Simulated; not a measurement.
# Sb on the Mg site in MgF₂: how the atoms around it move

Sb on the Mg site in MgF₂, a crystal with space group P4₂/mnm: neutral, in a supercell of 72 atoms whose total spin moment was set to 1 μB. The atoms were relaxed with PBEsol.

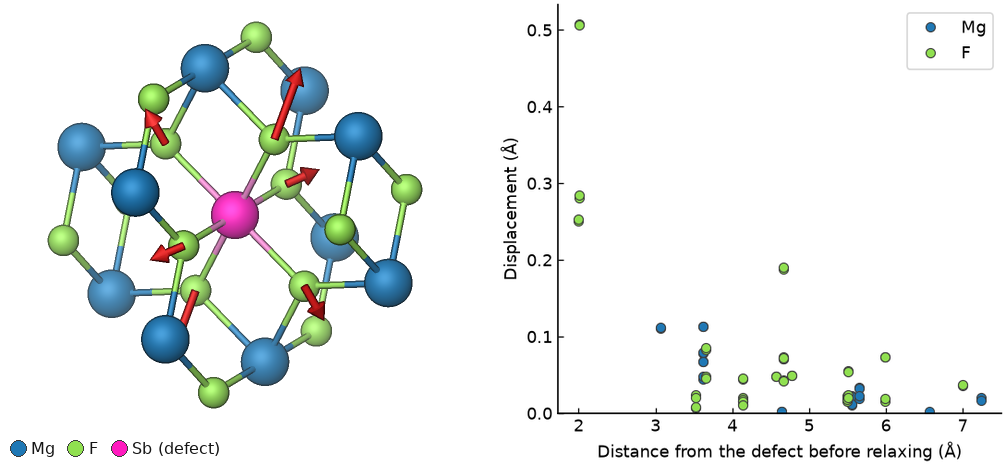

Left: the surroundings of the defect before relaxing, with arrows 3 times as long as the displacements. Right: how far each other atom moves.

The nearest neighbours of the Sb atom are six F. Their distance from it grows from 2.00 to 2.30 Å on average. They don't all do so alike: afterwards they lie between 2.19 and 2.45 Å away. The largest displacement of another atom is 0.51 Å; beyond 4.6 Å, half the shortest distance between a defect and its periodic image, no atom moves by more than 0.20 Å.

The run (relaxation of atoms, PBEsol, spin-polarised, Mg23SbF48, 72 atoms, k-mesh 1×1×1, cutoff 420 eV) took 9.4 min on 4 threads of Arm Neoverse V1, shared host.
